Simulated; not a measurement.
# Y2Cl3: a trial structure relaxed, part 3 of 3

Where does this trial cell of Y2Cl3 go when cell and atoms are let free?

DFT PBE, scalar-relativistic, plane waves, PAW.

## Step 4: A run with other settings

File input.yaml:

```yaml
crystal:
  lattice:
    - [4.91021626, 0.0, 0.0]
    - [-2.45510813, 4.25237202, 0.0]
    - [0.0, 0.0, 6.02956764]
  atoms:
    - { symbol: "Y", position: [0.66666667, 0.33333333, 0.5] }
    - { symbol: "Y", position: [0.33333333, 0.66666667, 0.0] }
    - { symbol: Cl, position: [0.0, 0.0, 0.74540001] }
    - { symbol: Cl, position: [0.0, 0.0, 0.25459999] }
    - { symbol: Cl, position: [0.66666667, 0.33333333, 0.0] }
basis:
  ecutwfc: 420
kpoints:
  mp_grid: { grid: [12, 12, 6] }
hamiltonian:
  xc: pbe
scf:
  occupations: { method: gaussian, width: 0.1 }
  convergence: { dr2_threshold: 1.0e-20 }
  max_iter: 100
output:
  forces: true
  eigenvalues: true
  stress: true
relax:
  adjacent_minimum: "off"
  f_tol: 0.01
  max_steps: 80
  cell: { stress_tol: 0.05 }
```

Command:

```console
dft run input.yaml --threads 1 --pin off --max-ram 2560MiB --backend cpu --events-out ev --progress --plain --runs-dir out
```

What it wrote, cut to the lines that bear on the results:

```text
Warning: RAYON_NUM_THREADS=1 ignored (pool sized by the plan → 1); use --threads N
[...]
Pseudopotentials: kind: paw
Pseudopotential: Y, paw, valence charge 11, recommended cutoff 420 eV (normal), Y.paw
Pseudopotential: Cl, paw, valence charge 7, recommended cutoff 420 eV (normal), Cl.paw
Functional definition: PBE
[...]
Crystal: 5 atoms, lattice volume = 125.898 Å³
[...]
    - [-2.3226158126802554, 4.022888594025081, 0.0]
    - [0.0, 0.0, 6.289642641456943]
  atoms:
    - { symbol: Y, position: [0.6666666666666667, 0.33333333333333337, 0.5000000000000001] }
    - { symbol: Y, position: [0.3333333333333333, 0.6666666666666666, -1.1508111888279986e-19] }
    - { symbol: Cl, position: [1.7763568307148537e-17, -3.700743411970603e-17, 0.7402540826789726] }
    - { symbol: Cl, position: [1.7763568307148537e-17, -3.700743411970603e-17, 0.25974591732102736] }
    - { symbol: Cl, position: [0.6666666666666667, 0.33333333333333337, -1.1508111888279986e-19] }
```

Run time: 2.5 min. Hardware: 1 thread of Intel Xeon Platinum 8488C (Sapphire Rapids), shared host; peak memory 0.58 GiB.

## Step 5: Can this result be trusted?

The program finished normally. Convergence says nothing about whether the input makes sense.

In the input, scf.convergence.dr2_threshold is 1.0e-20. What could go wrong: threshold needlessly tight. No harm here: the energy lies within 1 meV an atom of the sound run's.

To undo it: delete scf.convergence.dr2_threshold (the default then holds).

```tsv
run	ending	energy change	pressure (GPa)	gap (eV)	force (eV/Å)	cycles	time
step 3	converged	0	0.0	0.00	0.00	-	97 s
altered	converged	0.0 meV/atom	0.0	0.00	0.00	-	2.5 min
```

With the changed convergence setting the energy agrees within 0.5 meV/atom.

## Step 6: Relaxation repeated from the relaxed cell

File input.yaml:

```yaml
crystal:
  lattice:
    - [4.6452288628, 0.0, 0.0]
    - [-2.3226144314, 4.0228862015, 0.0]
    - [0.0, 0.0, 6.2896595807]
  atoms:
    - { symbol: "Y", position: [0.6666666667, 0.3333333333, 0.5] }
    - { symbol: "Y", position: [0.3333333333, 0.6666666667, 0.0] }
    - { symbol: Cl, position: [0.0, 0.0, 0.7402530554] }
    - { symbol: Cl, position: [0.0, 0.0, 0.2597469446] }
    - { symbol: Cl, position: [0.6666666667, 0.3333333333, 0.0] }
basis:
  ecutwfc: 420
kpoints:
  mp_grid: { grid: [12, 12, 6] }
hamiltonian:
  xc: pbe
scf:
  occupations: { method: gaussian, width: 0.1 }
output:
  forces: true
  stress: true
  eigenvalues: true
  write_density: true
  write_potential: true
  elf: true
  volumetric_format: npy
relax:
  adjacent_minimum: "off"
  f_tol: 0.01
  max_steps: 80
  cell: { stress_tol: 0.05 }
```

Command:

```console
dft run input.yaml --threads 1 --pin off --max-ram 2560MiB --backend cpu --events-out ev --progress --plain --runs-dir out
```

What it wrote, cut to the lines that bear on the results:

```text
Warning: RAYON_NUM_THREADS=1 ignored (pool sized by the plan → 1); use --threads N
[...]
Pseudopotentials: kind: paw
Pseudopotential: Y, paw, valence charge 11, recommended cutoff 420 eV (normal), Y.paw
Pseudopotential: Cl, paw, valence charge 7, recommended cutoff 420 eV (normal), Cl.paw
Functional definition: PBE
[...]
Crystal: 5 atoms, lattice volume = 117.536 Å³
[...]
  cell:  # Å, volume = 117.5363 Å³
    - [4.645228862755256, 0.0, 0.0]
    - [-2.322614431377628, 4.02288620153875, 0.0]
    - [0.0, 0.0, 6.2896595807]
  atoms:
    - { symbol: Y, position: [0.6666666666666666, 0.33333333333333326, 0.5] }
    - { symbol: Y, position: [0.33333333333333337, 0.6666666666666666, 0.0] }
    - { symbol: Cl, position: [1.5543122343879775e-17, -8.881784196952785e-17, 0.7402530554] }
    - { symbol: Cl, position: [1.5543122343879775e-17, -8.881784196952785e-17, 0.2597469446] }
    - { symbol: Cl, position: [0.6666666666666666, 0.33333333333333326, 0.0] }
```

Wall time 30 s (1 thread of Intel Xeon Platinum 8488C (Sapphire Rapids), shared host); peak memory 0.53 GiB.

Step by step:

| step | E - E(step 1) (eV/cell) | largest force component (eV/Å) | pressure (GPa) | volume (Å³) |
| --- | --- | --- | --- | --- |
| 1 | 0.0000 | 0.0002 | -0.01 | 117.54 |
| 2 | 0.0000 | 0.0002 | -0.01 | 117.54 |

Step 1 is the start. Step 2 repeats the geometry before it on a plane-wave basis chosen anew for that cell, so its energy need not be comparable with the rows above.

|  | before | after | change |
| --- | --- | --- | --- |
| a (Å) | 4.645 | 4.645 | 0.0 % |
| b (Å) | 4.645 | 4.645 | 0.0 % |
| c (Å) | 6.290 | 6.290 | 0.0 % |
| volume (Å³/atom) | 23.51 | 23.51 | 0.0 % |
| shortest distance (Å) | 2.682 | 2.682 | 0.0 % |
| space group (0.01 Å) | P-6m2 | P-6m2 | same |

Forces and stress were held to the start's 12 operations: a distortion of lower symmetry was not tested.

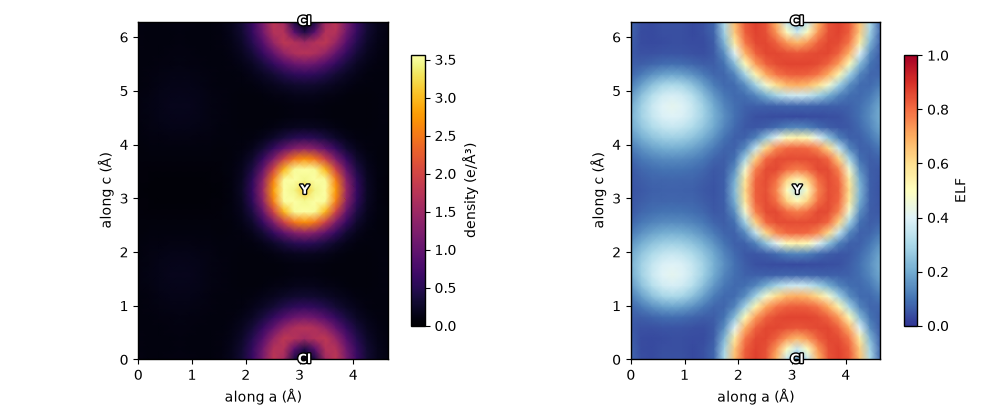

Density (left) and ELF (right) in a lattice plane of the grid's cell (edges 4.65 and 6.29 Å, at 0.333 of the third edge), which holds Y and Cl. Only atoms in the plane are labelled. Both are smooth fields of the valence electrons: close to the nuclei they are not physical.

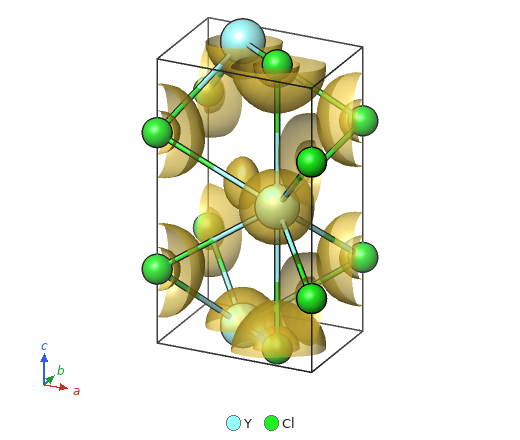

Surface of ELF = 0.79, drawn in one cell.

Maxima of ELF outside the ion cores: 0.89 in the shell around Cl, 0.7 Å from Cl; 0.85 between the atoms, 2.7 Å from Y.

## Step 7: Summary of results

The summary covers parts 1 to 3. Changes of volume or cell count from the first structure of part 1.

```
                                                              quantity                                                                       value
                                symmetry at the end (tolerance 0.05 Å)                                                 space group P-6m2 (No. 187)
                                                     conventional cell  a = 4.645 Å, b = 4.645 Å, c = 6.290 Å, α = 90.00°, β = 90.00°, γ = 120.00°
                                                                volume                                                               23.51 Å³/atom
energy over the elements (uncorrected; H, N, O, F and Cl as molecules)                                                               -1.29 eV/atom
                                                       gap on the mesh                                                                none (metal)
```

What this shows: The space group P-6m2 (No. 187) is kept, and the volume per atom shrinks by 6.6 % from the first guess. It lies below the elements, which doesn't yet make it stable: competing phases were not computed in this session. No finished test with a distortion of lower symmetry is shown, so the end may be a saddle point. Spin polarisation is off in the runs that give these values; a magnetic solution could lie lower.
